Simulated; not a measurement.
## Two runs on Ti6O

System: Ti6O (slab, 7 atoms in the cell).
Method of the first run: DFT, PBE, plane waves, PAW, PAW set soft_1, no spin polarisation.

The structure derives from an entry of the Crystallography Open Database. Text and figures count atoms from 1; the logs count them from 0 in places.

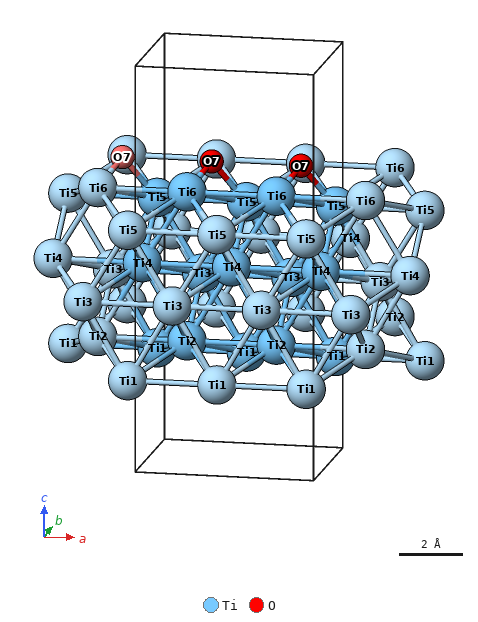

**Figure 1.** The structure (ball-and-stick view of the 2 × 1 repeat of the cell, with the vacuum cut short, seen slightly off an axis; neighbours outside the cell are drawn fainter; atoms are numbered from 1 in the order of the input).

Input file, the first run:
```yaml
crystal:
  lattice:
    - [2.9381632086, 0.0, 0.0]
    - [0.0, 4.6504654178, 0.0]
    - [0.0, 0.0, 21.2842240647]
  atoms:
    - { symbol: Ti, position: [0.0, 0.75, 0.1879326203] }
    - { symbol: Ti, position: [0.5, 0.25, 0.2277825419] }
    - { symbol: Ti, position: [0.5, 0.75, 0.3074823851] }
    - { symbol: Ti, position: [0.0, 0.25, 0.3461291958] }
    - { symbol: Ti, position: [0.0, 0.75, 0.4220680041] }
    - { symbol: Ti, position: [0.5, 0.25, 0.4596937166] }
    - { symbol: O, position: [0.6666666667, 0.5833333333, 0.4911507142] }
basis:
  ecutrho_ratio: 12
kpoints:
  mp_grid: { grid: [9, 6, 1] }
hamiltonian:
  xc: pbe
  pseudopotentials: { kind: paw, paw: { folder: soft_1 } }
scf:
  occupations: { method: gaussian, width: 0.1 }
output:
  forces: true
  eigenvalues: true
efield:
  axis: 3
  dipole_correction: true
  ramp_width: 0.04
```

Launched with:
```bash
dft run input.yaml --threads 2 --pin off --max-ram 6144MiB --backend cpu --events-out ev --progress --plain --runs-dir out
```

Hardware: 2 threads of Arm Neoverse V2, 24 GiB of memory available, shared host.

Output, shortened to warnings, some set-up lines, iterations and results (the first run):
```
Basis set: ecut = 420 eV, 5681 PW (Γ), exchange–correlation on 72×108×500 points (8 copies of the dense FFT grid, shifted against one another)
Symmetry: 1 space group operations
k-points: 28 of 54 (time reversal used)
Initial density: superposition of atomic densities (neutral atoms: chi_scale 0, normalization atom)
[...]
SCF iter   1: F=—  HF=-15570.524051 eV  |F-HF|=—  |Δ(HF+E_count)|=         —  Δρ=6.88e-2  dr2=7.02e1  ethr=3.10e-3  p=-0.000 e·Å  D=-4.82e-9 V/Å  ΔV_dip=0.00 eV  …
SCF iter   2: F=—  HF=-15571.531872 eV  |F-HF|=—  |Δ(HF+E_count)|=    1.01e0  Δρ=1.03e-1  dr2=1.49e2  ethr=3.10e-3  p=-0.175 e·Å  D=-1.09e-1 V/Å  ΔV_dip=2.32 eV  …
SCF iter   3: F=—  HF=-15564.816399 eV  |F-HF|=—  |Δ(HF+E_count)|=    6.72e0  Δρ=2.24e-2  dr2=7.35e0  ethr=3.10e-3  p=0.014 e·Å  D=8.76e-3 V/Å  ΔV_dip=-0.19 eV  …
SCF iter   4: F=—  HF=-15564.277217 eV  |F-HF|=—  |Δ(HF+E_count)|=   5.39e-1  Δρ=6.67e-3  dr2=3.28e-1  ethr=3.10e-3  p=0.002 e·Å  D=1.20e-3 V/Å  ΔV_dip=-0.03 eV  …
SCF iter   5: F=—  HF=-15564.261973 eV  |F-HF|=—  |Δ(HF+E_count)|=   1.52e-2  Δρ=3.89e-3  dr2=2.61e-1  ethr=4.21e-4  p=-0.025 e·Å  D=-1.58e-2 V/Å  ΔV_dip=0.34 eV  …
SCF iter   6: F=—  HF=-15564.259830 eV  |F-HF|=—  |Δ(HF+E_count)|=   2.14e-3  Δρ=2.32e-3  dr2=9.16e-2  ethr=3.35e-4  p=-0.024 e·Å  D=-1.49e-2 V/Å  ΔV_dip=0.32 eV  …
SCF iter   7: F=—  HF=-15564.256932 eV  |F-HF|=—  |Δ(HF+E_count)|=   2.90e-3  Δρ=8.82e-4  dr2=5.24e-3  ethr=1.17e-4  p=-0.024 e·Å  D=-1.50e-2 V/Å  ΔV_dip=0.32 eV  …
SCF iter   8: F=—  HF=-15564.256830 eV  |F-HF|=—  |Δ(HF+E_count)|=   1.02e-4  Δρ=1.73e-4  dr2=9.96e-5  ethr=6.72e-6  p=-0.023 e·Å  D=-1.44e-2 V/Å  ΔV_dip=0.31 eV  …
SCF iter   9: F=—  HF=-15564.257065 eV  |F-HF|=—  |Δ(HF+E_count)|=   2.35e-4  Δρ=8.32e-5  dr2=5.83e-5  ethr=1.28e-7  p=-0.024 e·Å  D=-1.51e-2 V/Å  ΔV_dip=0.32 eV  …
SCF iter  10: F=—  HF=-15564.257075 eV  |F-HF|=—  |Δ(HF+E_count)|=   1.03e-5  Δρ=4.01e-5  dr2=1.15e-5  ethr=7.48e-8  p=-0.025 e·Å  D=-1.56e-2 V/Å  ΔV_dip=0.33 eV  …
SCF iter  11: F=—  HF=-15564.257078 eV  |F-HF|=—  |Δ(HF+E_count)|=   3.13e-6  Δρ=1.71e-5  dr2=8.95e-7  ethr=1.48e-8  p=-0.025 e·Å  D=-1.58e-2 V/Å  ΔV_dip=0.34 eV  …
SCF iter  12: F=—  HF=-15564.257079 eV  |F-HF|=—  |Δ(HF+E_count)|=   4.33e-7  Δρ=7.60e-6  dr2=3.53e-7  ethr=1.15e-9  p=-0.026 e·Å  D=-1.59e-2 V/Å  ΔV_dip=0.34 eV  …
SCF iter  13: F=-15564.257079 eV  HF=-15564.257079 eV  |F-HF|=7.69e-9  |Δ(HF+E_count)|=   9.71e-8  Δρ=2.01e-6  dr2=1.81e-8  ethr=1.28e-10  p=-0.026 e·Å  D=-1.59e-2 V/Å  …
SCF 1 converged in 13 iterations: F = -15564.257079 eV  dr2 = 1.81e-8
SCF converged after 13 iterations
Free energy (F): -15564.257079 eV
Harris-Foulkes:  -15564.257079 eV  (|F-HF|=7.69e-9)
Internal energy: -15564.205395 eV  (E = F + TS)
E sigma→0 (E₀):  -15564.231237 eV
Entropy (-TS):   -0.051684 eV (-7.383 meV/atom)
Fermi energy:    2.664203 eV
Dipole field:    D = -0.015926 V/Å  (p = -0.025596 e·Å, saw-weighted, corrected)
Work function:   Φ+ = 4.0668 eV   Φ− = 3.7278 eV
Levels:          The Fermi level and band energies are counted from a zero that moves with the ramp; work functions are not
--- Per-component energies (eV) ---
  E_band       = -1770.183888
  E_kinetic    = 1855.486144
  E_local      = -63714.811214  (includes V_loc(G=0)·N_el)
  E_nonlocal   = 417.208058
  E_hartree    = 30860.523394
  E_xc         = -766.527035
  E_vxc        = -961.267219  (∫ρ·V_xc dr)
  E_paw        = -6416.409653  (= ΣΔE_a)
  E_vpaw       = -1087.815633  (= ΣTr[D̂ρ^β])
  E_aug_tail   = 0.000002  (compensation charges beyond the density's cutoff)
  E_efield     = 0.000204  (sawtooth field / dipole correction)
  E_vefield    = -0.041722  (∫n·V_field dr)
  E_ewald      = 22200.324704
  E_smearing   = -0.051684  (= −TS)
  E_closure    = 0.000000  (closes the sum)
  Σ components = -15564.257079   (vs F -15564.257079, Δ=0.00e0)
--- Forces (eV/Å), atoms counted from 1 ---
  atom   1  Ti    -0.00625677     0.04937482     0.30507437
  atom   2  Ti     0.00705571    -0.07432538     0.09412632
  atom   3  Ti     0.06735632     0.15356507    -0.39909097
  atom   4  Ti    -0.09931666     0.05804812    -0.22636225
  atom   5  Ti     0.62963908    -0.08899288     0.26938043
  atom   6  Ti    -0.01807486    -1.26961133    -0.05080167
  atom   7  O     -0.58040600     1.17192914     0.00767384
  max |Σ_I F_I| component: 1.24e-5 eV/Å
```

For the second run the input was changed thus:
```diff
-    - { symbol: O, position: [0.6666666667, 0.5833333333, 0.4911507142] }
+    - { symbol: O, position: [0.8333333333, 0.5833333333, 0.4947600506] }
-  ecutrho_ratio: 12
+  ecutwfc: 420
+  convergence: { dr2_threshold: 1.0e-08 }
+  mixing: { algorithm: anderson, beta: 0.7, ndim: 8 }
+accuracy: medium
```

Predict how the results change.

With the same functional and potentials, the second run lies 37.1 meV per atom higher (other lines of the input change too). The largest force goes from 1.308 to 1.569 eV/Å. The number of SCF iterations is the same.

Output, shortened to warnings, some set-up lines, iterations and results (the second run):
```
Basis set: ecut = 420 eV, 5681 PW (Γ), exchange–correlation on 40×64×288 points (8 copies of the dense FFT grid, shifted against one another)
Symmetry: 1 space group operations
k-points: 28 of 54 (time reversal used)
Initial density: superposition of atomic densities (neutral atoms: chi_scale 0, normalization atom)
[...]
SCF iter   1: F=—  HF=-15570.276169 eV  |F-HF|=—  |Δ(HF+E_count)|=         —  Δρ=7.01e-2  dr2=7.30e1  ethr=3.10e-3  p=-0.000 e·Å  D=-3.41e-8 V/Å  ΔV_dip=0.00 eV  …
SCF iter   2: F=—  HF=-15564.830110 eV  |F-HF|=—  |Δ(HF+E_count)|=    5.45e0  Δρ=4.08e-2  dr2=2.00e1  ethr=3.10e-3  p=-0.109 e·Å  D=-6.81e-2 V/Å  ΔV_dip=1.45 eV  …
SCF iter   3: F=—  HF=-15564.082039 eV  |F-HF|=—  |Δ(HF+E_count)|=   7.48e-1  Δρ=1.23e-2  dr2=1.85e0  ethr=3.10e-3  p=-0.028 e·Å  D=-1.76e-2 V/Å  ΔV_dip=0.37 eV  …
SCF iter   4: F=—  HF=-15563.989479 eV  |F-HF|=—  |Δ(HF+E_count)|=   9.26e-2  Δρ=4.08e-3  dr2=1.21e-1  ethr=2.38e-3  p=-0.041 e·Å  D=-2.55e-2 V/Å  ΔV_dip=0.54 eV  …
SCF iter   5: F=—  HF=-15563.996591 eV  |F-HF|=—  |Δ(HF+E_count)|=   7.11e-3  Δρ=2.04e-3  dr2=7.82e-2  ethr=1.55e-4  p=-0.045 e·Å  D=-2.81e-2 V/Å  ΔV_dip=0.60 eV  …
SCF iter   6: F=—  HF=-15563.996727 eV  |F-HF|=—  |Δ(HF+E_count)|=   1.36e-4  Δρ=5.55e-4  dr2=1.80e-3  ethr=1.00e-4  p=-0.039 e·Å  D=-2.42e-2 V/Å  ΔV_dip=0.52 eV  …
SCF iter   7: F=—  HF=-15563.997059 eV  |F-HF|=—  |Δ(HF+E_count)|=   3.32e-4  Δρ=2.44e-4  dr2=4.15e-4  ethr=2.31e-6  p=-0.038 e·Å  D=-2.38e-2 V/Å  ΔV_dip=0.51 eV  …
SCF iter   8: F=—  HF=-15563.997180 eV  |F-HF|=—  |Δ(HF+E_count)|=   1.20e-4  Δρ=1.12e-4  dr2=5.34e-5  ethr=5.32e-7  p=-0.039 e·Å  D=-2.42e-2 V/Å  ΔV_dip=0.52 eV  …
SCF iter   9: F=—  HF=-15563.997590 eV  |F-HF|=—  |Δ(HF+E_count)|=   4.10e-4  Δρ=4.68e-5  dr2=2.21e-5  ethr=6.85e-8  p=-0.039 e·Å  D=-2.44e-2 V/Å  ΔV_dip=0.52 eV  …
SCF iter  10: F=—  HF=-15563.997594 eV  |F-HF|=—  |Δ(HF+E_count)|=   3.62e-6  Δρ=1.91e-5  dr2=1.41e-6  ethr=2.83e-8  p=-0.040 e·Å  D=-2.47e-2 V/Å  ΔV_dip=0.53 eV  …
SCF iter  11: F=—  HF=-15563.997698 eV  |F-HF|=—  |Δ(HF+E_count)|=   1.04e-4  Δρ=9.34e-6  dr2=3.39e-7  ethr=1.81e-9  p=-0.040 e·Å  D=-2.48e-2 V/Å  ΔV_dip=0.53 eV  …
SCF iter  12: F=—  HF=-15563.997698 eV  |F-HF|=—  |Δ(HF+E_count)|=   3.81e-7  Δρ=3.35e-6  dr2=4.03e-8  ethr=4.34e-10  p=-0.040 e·Å  D=-2.48e-2 V/Å  ΔV_dip=0.53 eV  …
SCF iter  13: F=-15563.997699 eV  HF=-15563.997699 eV  |F-HF|=2.02e-8  |Δ(HF+E_count)|=   1.11e-7  Δρ=1.11e-6  dr2=2.95e-9  ethr=1.28e-11  p=-0.040 e·Å  D=-2.48e-2 V/Å  …
SCF 1 converged in 13 iterations: F = -15563.997699 eV  dr2 = 2.95e-9
SCF converged after 13 iterations
Stability not checked: this state was not tested for a lower state beside it, because the mixer in use, unlike msr1, does not test its closes by its own steps (another_mixer; see scf.mixing.algorithm and scf.lower_state_search)
Free energy (F): -15563.997699 eV
Harris-Foulkes:  -15563.997699 eV  (|F-HF|=2.02e-8)
Internal energy: -15563.941440 eV  (E = F + TS)
E sigma→0 (E₀):  -15563.969569 eV
Entropy (-TS):   -0.056259 eV (-8.037 meV/atom)
Fermi energy:    2.587657 eV
Dipole field:    D = -0.024835 V/Å  (p = -0.039915 e·Å, saw-weighted, corrected)
Work function:   Φ+ = 4.2664 eV   Φ− = 3.7377 eV
Levels:          The Fermi level and band energies are counted from a zero that moves with the ramp; work functions are not
--- Per-component energies (eV) ---
  E_band       = -1772.013692
  E_kinetic    = 1853.832016
  E_local      = -63444.889998  (includes V_loc(G=0)·N_el)
  E_nonlocal   = 416.881462
  E_hartree    = 30725.074959
  E_xc         = -766.144354
  E_vxc        = -960.743261  (∫ρ·V_xc dr)
  E_paw        = -6415.941161  (= ΣΔE_a)
  E_vpaw       = -1087.119196  (= ΣTr[D̂ρ^β])
  E_aug_tail   = 0.000268  (compensation charges beyond the density's cutoff)
  E_efield     = 0.000496  (sawtooth field / dipole correction)
  E_vefield    = -0.127666  (∫n·V_field dr)
  E_ewald      = 22067.244872
  E_smearing   = -0.056259  (= −TS)
  E_closure    = -0.000000  (closes the sum)
  Σ components = -15563.997699   (vs F -15563.997699, Δ=0.00e0)
--- Forces (eV/Å), atoms counted from 1 ---
  atom   1  Ti    -0.00154099     0.02237241     0.34129421
  atom   2  Ti    -0.00882894    -0.05552173     0.06135527
  atom   3  Ti     0.04500308     0.05226854    -0.66866636
  atom   4  Ti    -0.09072023     0.06729079    -0.39691148
  atom   5  Ti     0.06761052     0.52433005     0.16093636
  atom   6  Ti     0.20431159     0.94288755     0.50283381
  atom   7  O     -0.21582814    -1.55362184    -0.00084482
  max |Σ_I F_I| component: 6.89e-6 eV/Å
```

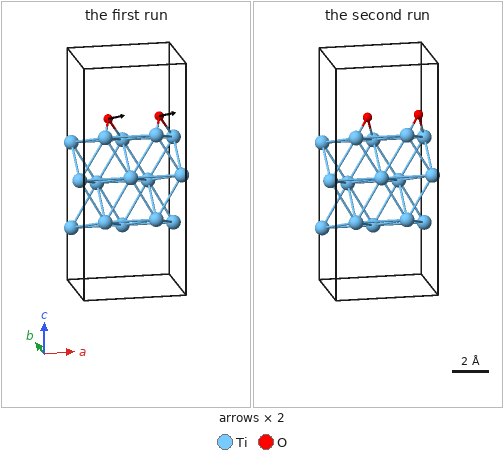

**Figure 2.** The two input geometries at one scale (ball-and-stick view of the 2 × 1 repeat of the cell, with the vacuum cut short, seen slightly off an axis). The black arrows on the first give the shifts of the atoms relative to the cell, magnified 2 times. The largest move is that of the O atom, 0.50 Å. Ti stays in place. The lattice vectors keep their values. Among the contacts that change: O–Ti 1.758 → 1.980 Å, O–Ti 1.929 → 1.798 Å.

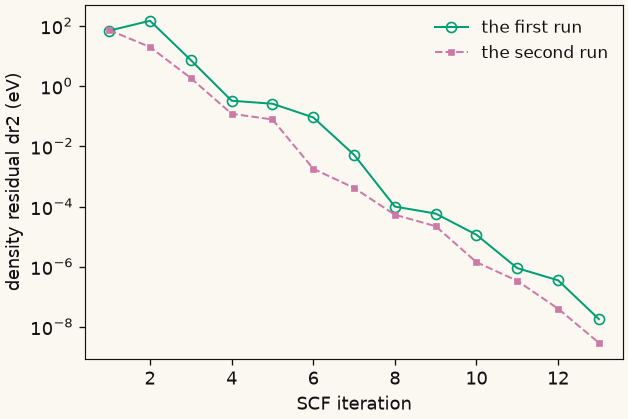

**Figure 3.** Convergence of the two runs: density residual dr2 against the SCF iteration. The first run takes 13 iterations in all, and the second run takes 13.

The two runs side by side:

| quantity | the first run | the second run |
| --- | --- | --- |
| outcome | converged | converged |
| free energy per atom (eV) | −2223.4653 | −2223.4282 |
| energy per atom, smearing taken to zero (eV) | −2223.4616 | −2223.4242 |
| gap on the mesh (eV) | 0.00 | 0.00 |
| largest force (eV/Å) | 1.308 | 1.569 |
| SCF iterations | 13 | 13 |
| irreducible k-points | 28 | 28 |
| plane waves at Γ | 5681 | 5681 |
| wall time (shared host) | 27 s | 22 s |
